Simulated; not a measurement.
## Single-point calculation, with input and output: SiF$_{4}$

- system: SiF$_{4}$ (molecule in a box, 5 atoms in the cell)
- method: DFT PBE+D3(BJ), scalar-relativistic, plane waves, PAW, no spin polarisation

The structure derives from an entry of the Crystallography Open Database. It belongs to a series of runs on one base structure; here: the molecular layer at its places in the relaxed adsorbed structure. Figures and captions count atoms from 1; the log counts them from 0 in places.

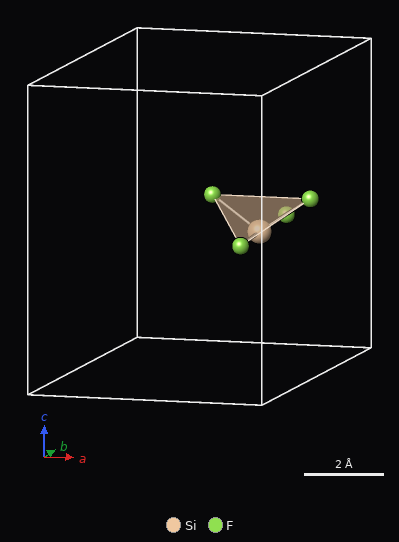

*The structure (polyhedral view of the cell of the calculation, with the vacuum cut short, seen slightly off an axis; polyhedra are completed across the faces of the cell). An atom can appear more than once, as a periodic image.*

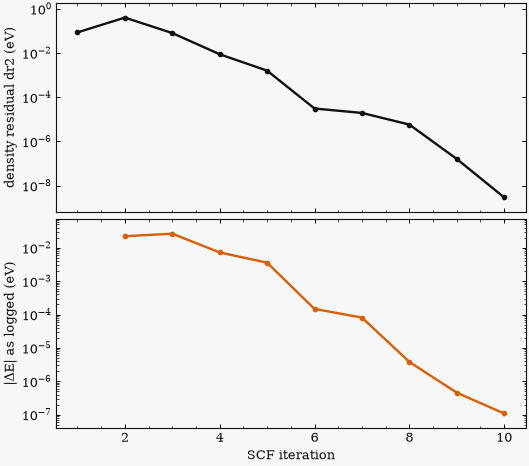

*Convergence of the self-consistent field: density residual dr2 and size of the energy change against the SCF iteration.*

The residual comes down, with one marked jump up, by a factor of about 5, at step 2.

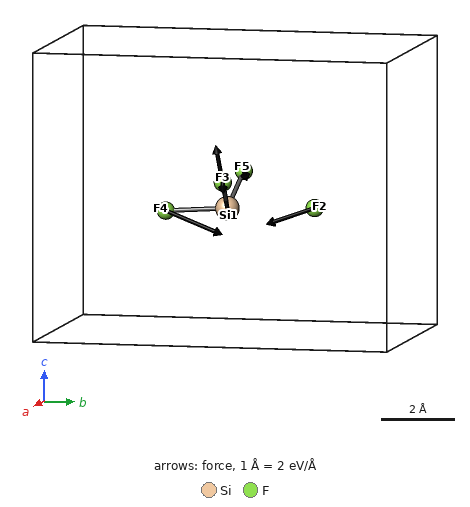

*Forces on the atoms as black arrows (ball-and-stick view of the cell of the calculation, with the vacuum cut short, seen slightly off an axis; atoms are numbered from 1 in the order of the input).*

The largest act on Si1 (3.55 eV/Å); F4 (3.46 eV/Å); F2 (2.93 eV/Å). The geometry is not a stationary point of this energy.

The input and output of the run follow.

## Input file
```yaml
crystal:
  lattice:
    - [6.2188310381, 0.0, 0.0]
    - [0.0, 9.95756912, 0.0]
    - [0.0, 0.0, 26.5782766044]
  atoms:
    - { symbol: Si, position: [0.7500167337, 0.5140228731, 0.599802765] }
    - { symbol: F, position: [0.7498923063, 0.7607010701, 0.6025197571] }
    - { symbol: F, position: [0.9590573667, 0.5308378506, 0.6327685813] }
    - { symbol: F, position: [0.7500646681, 0.3400113966, 0.595471503] }
    - { symbol: F, position: [0.5410071202, 0.5307685119, 0.6327862827] }
basis:
  ecutwfc: 420
kpoints:
  mp_grid: { grid: [3, 2, 1] }
hamiltonian:
  xc: pbe
  dispersion: d3bj
scf:
  occupations: { method: gaussian, width: 0.05 }
output:
  forces: true
  eigenvalues: true
  write_density: true
  volumetric_format: npy
efield:
  axis: 3
  dipole_correction: true
  ramp_width: 0.04
```

Launch command:
```bash
dft run input.yaml --threads 4 --pin off --max-ram 10240MiB --backend cpu --events-out ev --progress --plain --runs-dir out
```

## What the program printed
```
Engine: dft, x86_64-unknown-linux-gnu
Pseudopotentials: kind: paw
Pseudopotential: Si, paw, valence charge 4, recommended cutoff 420 eV (normal), Si.paw
Pseudopotential: F, paw, valence charge 7, recommended cutoff 420 eV (normal), F.paw
Functional definition: PBE
  parameter kappa = 0.804
  parameter beta = 0.06672455060314922
  exchange = pbe_x(kappa = kappa, mu = beta*pi^2/3)
  correlation = pbe_c(beta = beta)
Crystal: 5 atoms, lattice volume = 1645.845 Å³
Basis set: ecut = 420 eV, 32269 PW (Γ), exchange–correlation on 90×144×360 points (8 copies of the dense FFT grid, shifted against one another)
Bands: 21, of which v1, the nominal top of the filled ones, is band 16 counted from 1 (15 counted from 0)
Symmetry: 1 space group operations
Space group: P1 (ITA 1), of the structure as read, at distance tolerance 1.2e-4 Å
k-points: 4 of 6 (time reversal used)
Non-local potential: Si, projectors of the file, l = 0: 2, l = 1: 2, l = 2: 2
Non-local potential: F, projectors of the file, l = 0: 2, l = 1: 2, l = 2: 1
PAW form: soft (Blöchl's): semilocal exchange-correlation on the pseudo side does not see the compensation charge
PAW one-centre angular grid: Si, 110 points (default); XC on 64 Gauss nodes
PAW one-centre angular grid: F, 110 points (default); XC on 64 Gauss nodes
Initial density: superposition of atomic densities (neutral atoms: chi_scale 0, normalization atom), corrected by the library's trained network
Initial wavefunctions: pseudopotential atomic-orbital guess
Functional: x = pbe(κ = 0.804, μ = 0.2195149727645171), c = pbe(β = 0.06672455060314922)
SCF iter   1: F=—  HF=-3868.241802 eV  |F-HF|=—  |Δ(HF+E_count)|=         —  Δρ=2.75e-3  dr2=8.58e-2  ethr=1.77e-3  p=-0.407 e·Å  D=-4.48e-2 V/Å  ΔV_dip=1.19 eV  dr2_dipole=3.15e-5  V_vac-E_F(+/−)=8.10/6.91 eV  ⟨swp⟩=9.5  Hψ=600  notcnv=0
efield: sawtooth ramp at fractional position 0.0941 (placed from the atoms, in the widest stretch of the axis that holds none; the zero of the levels goes with the place), width 0.0400; the density the first Hamiltonian is built on has a dipole p = -0.407 e·Å; the dipole correction subtracts the counter field D = -4.48e-2 V/Å, which shifts the + side's vacuum level by +1.19 eV against the − side's; the planar-averaged density in the ramp window peaks in size at 4.4e-7 e/Å³
preconditioner: auto → Resta (q_TF=auto, 1.415 Å⁻¹)  ε∞=1.2  [insulator: Δε(μ)=1.047 eV  Ē_g=9.560 eV  σ=0.050 eV  W_gap=1.00  n_scr=88 (ndim 8)  ℏωp=4.5 eV  f_vac=0.915  D(μ)=0.00/eV (n_scr^D=0)  ε∞_Penn≈1.2  vacuum switching on, ρ_ref=6.6e-3 e/Å³]
SCF iter   2: F=—  HF=-3868.263977 eV  |F-HF|=—  |Δ(HF+E_count)|=   2.22e-2  Δρ=5.58e-3  dr2=4.01e-1  ethr=2.68e-4  p=-0.417 e·Å  D=-4.59e-2 V/Å  ΔV_dip=1.22 eV  dr2_dipole=8.11e-4  V_vac-E_F(+/−)=7.99/6.78 eV  ⟨swp⟩=4.0  Hψ=199  notcnv=0  defer=4  recentre
SCF iter   3: F=—  HF=-3868.237525 eV  |F-HF|=—  |Δ(HF+E_count)|=   2.65e-2  Δρ=2.05e-3  dr2=8.00e-2  ethr=2.68e-4  p=-0.403 e·Å  D=-4.43e-2 V/Å  ΔV_dip=1.18 eV  dr2_dipole=1.20e-5  V_vac-E_F(+/−)=8.17/6.99 eV  ⟨swp⟩=5.8  Hψ=200  notcnv=0  defer=4
SCF iter   4: F=—  HF=-3868.230269 eV  |F-HF|=—  |Δ(HF+E_count)|=   7.26e-3  Δρ=1.19e-3  dr2=8.78e-3  ethr=2.50e-4  p=-0.398 e·Å  D=-4.38e-2 V/Å  ΔV_dip=1.16 eV  dr2_dipole=7.24e-6  V_vac-E_F(+/−)=8.13/6.96 eV  ⟨swp⟩=3.2  Hψ=139  notcnv=0  defer=4
SCF iter   5: F=—  HF=-3868.233848 eV  |F-HF|=—  |Δ(HF+E_count)|=   3.58e-3  Δρ=2.88e-4  dr2=1.59e-3  ethr=2.74e-5  p=-0.382 e·Å  D=-4.20e-2 V/Å  ΔV_dip=1.12 eV  dr2_dipole=8.90e-6  V_vac-E_F(+/−)=8.13/7.01 eV  ⟨swp⟩=5.5  Hψ=205  notcnv=0  defer=4
SCF iter   6: F=—  HF=-3868.233701 eV  |F-HF|=—  |Δ(HF+E_count)|=   1.47e-4  Δρ=5.51e-5  dr2=3.07e-5  ethr=4.96e-6  p=-0.379 e·Å  D=-4.17e-2 V/Å  ΔV_dip=1.11 eV  dr2_dipole=8.34e-7  V_vac-E_F(+/−)=8.13/7.03 eV  ⟨swp⟩=1.0  Hψ=98  notcnv=0  defer=4
SCF iter   7: F=—  HF=-3868.233782 eV  |F-HF|=—  |Δ(HF+E_count)|=   8.10e-5  Δρ=3.72e-5  dr2=1.94e-5  ethr=9.60e-8  p=-0.377 e·Å  D=-4.14e-2 V/Å  ΔV_dip=1.10 eV  dr2_dipole=4.19e-10  V_vac-E_F(+/−)=8.13/7.03 eV  ⟨swp⟩=2.0  Hψ=142  notcnv=0  defer=4
SCF iter   8: F=—  HF=-3868.233786 eV  |F-HF|=—  |Δ(HF+E_count)|=   3.80e-6  Δρ=1.92e-5  dr2=5.77e-6  ethr=6.06e-8  p=-0.376 e·Å  D=-4.14e-2 V/Å  ΔV_dip=1.10 eV  dr2_dipole=1.06e-8  V_vac-E_F(+/−)=8.13/7.03 eV  ⟨swp⟩=2.0  Hψ=127  notcnv=0  defer=4
SCF iter   9: F=—  HF=-3868.233785 eV  |F-HF|=—  |Δ(HF+E_count)|=   4.54e-7  Δρ=3.97e-6  dr2=1.60e-7  ethr=1.80e-8  p=-0.376 e·Å  D=-4.14e-2 V/Å  ΔV_dip=1.10 eV  dr2_dipole=2.71e-10  V_vac-E_F(+/−)=8.13/7.03 eV  ⟨swp⟩=1.0  Hψ=81  notcnv=0  defer=4
SCF iter  10: F=-3868.233786 eV  HF=-3868.233786 eV  |F-HF|=3.94e-8  |Δ(HF+E_count)|=   1.08e-7  Δρ=5.31e-7  dr2=2.91e-9  ethr=3.13e-10  p=-0.376 e·Å  D=-4.14e-2 V/Å  ΔV_dip=1.10 eV  dr2_dipole=3.47e-12  V_vac-E_F(+/−)=8.13/7.03 eV  ⟨swp⟩=19.8  Hψ=483  notcnv=0
SCF 1 converged in 10 iterations: F = -3868.233786 eV  dr2 = 2.91e-9
  greatest PAW one-centre occupation: 0.935 electrons in one spin orbital (limit 2), on the F atom at site 2 (counted from 0), in its partial waves of l = 0
SCF converged after 10 iterations
Free energy (F): -3868.233786 eV
Harris-Foulkes:  -3868.233786 eV  (|F-HF|=3.94e-8)
Internal energy: -3868.233786 eV  (E = F + TS)
E sigma→0 (E₀):  -3868.233786 eV
Fermi energy:    -7.269859 eV
Dipole field:    D = -0.041376 V/Å  (p = -0.376338 e·Å, saw-weighted, corrected)
Work function:   Φ+ = 8.1311 eV   Φ− = 7.0314 eV
Levels:          The Fermi level and band energies are counted from a zero that moves with the ramp; work functions are not
--- Per-component energies (eV) ---
  E_band       = -502.494098
  E_kinetic    = 858.322404
  E_local      = -10440.014302  (includes V_loc(G=0)·N_el)
  E_nonlocal   = 315.027141
  E_hartree    = 4738.779067
  E_xc         = -369.345617
  E_vxc        = -449.153725  (∫ρ·V_xc dr)
  E_paw        = -1312.638248  (= ΣΔE_a)
  E_vpaw       = -264.248434  (= ΣTr[D̂ρ^β])
  E_aug_tail   = 0.008157  (compensation charges beyond the density's cutoff)
  E_efield     = 0.007786  (sawtooth field / dipole correction)
  E_vefield    = 0.006674  (∫n·V_field dr)
  E_ewald      = 2341.699409
  E_disp       = -0.079582  (pairwise vdW)
  E_smearing   = -0.000000  (= −TS)
  E_closure    = 0.000000  (closes the sum)
  Σ components = -3868.233786   (vs F -3868.233786, Δ=0.00e0)
--- Forces (eV/Å), atoms counted from 1 ---
  atom   1  Si    -0.00090619    -0.66540244     3.49047928
  atom   2  F      0.00083339    -2.75992464    -0.98852574
  atom   3  F      0.36470884     0.10064556    -0.62183739
  atom   4  F     -0.00041190     3.22404477    -1.25820286
  atom   5  F     -0.36422355     0.10063472    -0.62193243
  max |Σ_I F_I| component: 1.91e-5 eV/Å
--- Band table (eV) ---
  k-point 0: bands = ["-31.3395", "-30.7850", "-30.0552", "-26.5546", "-15.0564", "-13.1243", "-12.8643", "-12.2889", "-11.5208", "-11.5052", "-11.0246", "-10.5841", "-10.2919", "-8.8931", "-7.6982", "-7.6420", "-6.9000", "-0.6607", "-0.6098", "-0.1765", "-0.0563"]
  k-point 1: bands = ["-31.3395", "-30.7850", "-30.0552", "-26.5546", "-15.0564", "-13.1242", "-12.8644", "-12.2889", "-11.5207", "-11.5050", "-11.0246", "-10.5840", "-10.2918", "-8.8938", "-7.6982", "-7.6420", "-6.8981", "-0.6643", "-0.6096", "-0.1061", "0.0707"]
  k-point 2: bands = ["-31.3366", "-30.7887", "-30.0549", "-26.5546", "-15.0313", "-13.1612", "-12.8411", "-12.2682", "-11.5363", "-11.4958", "-11.0826", "-10.5780", "-10.2962", "-8.8878", "-7.6972", "-7.6457", "-6.8880", "-1.1162", "-0.3387", "0.2218", "0.4902"]
  k-point 3: bands = ["-31.3366", "-30.7887", "-30.0549", "-26.5546", "-15.0313", "-13.1612", "-12.8412", "-12.2682", "-11.5363", "-11.4957", "-11.0826", "-10.5779", "-10.2962", "-8.8886", "-7.6972", "-7.6457", "-6.8863", "-1.1078", "-0.3952", "0.3547", "0.6348"]
```

## Key numbers

| quantity | value |
| --- | --- |
| outcome | converged |
| electrons treated | 32 |
| free energy | −3868.2338 eV |
| Fermi energy | −7.270 eV |
| gap on the k-point mesh | 0.74 eV |
| largest force (length of the vector) | 3.553 eV/Å |
| hardware | 4 threads of AMD EPYC (Zen 5), 32 GiB of memory available, shared host |
| wall time | 2.1 s (CPU time 6.9 s) |
| peak memory | 1.4 GiB |
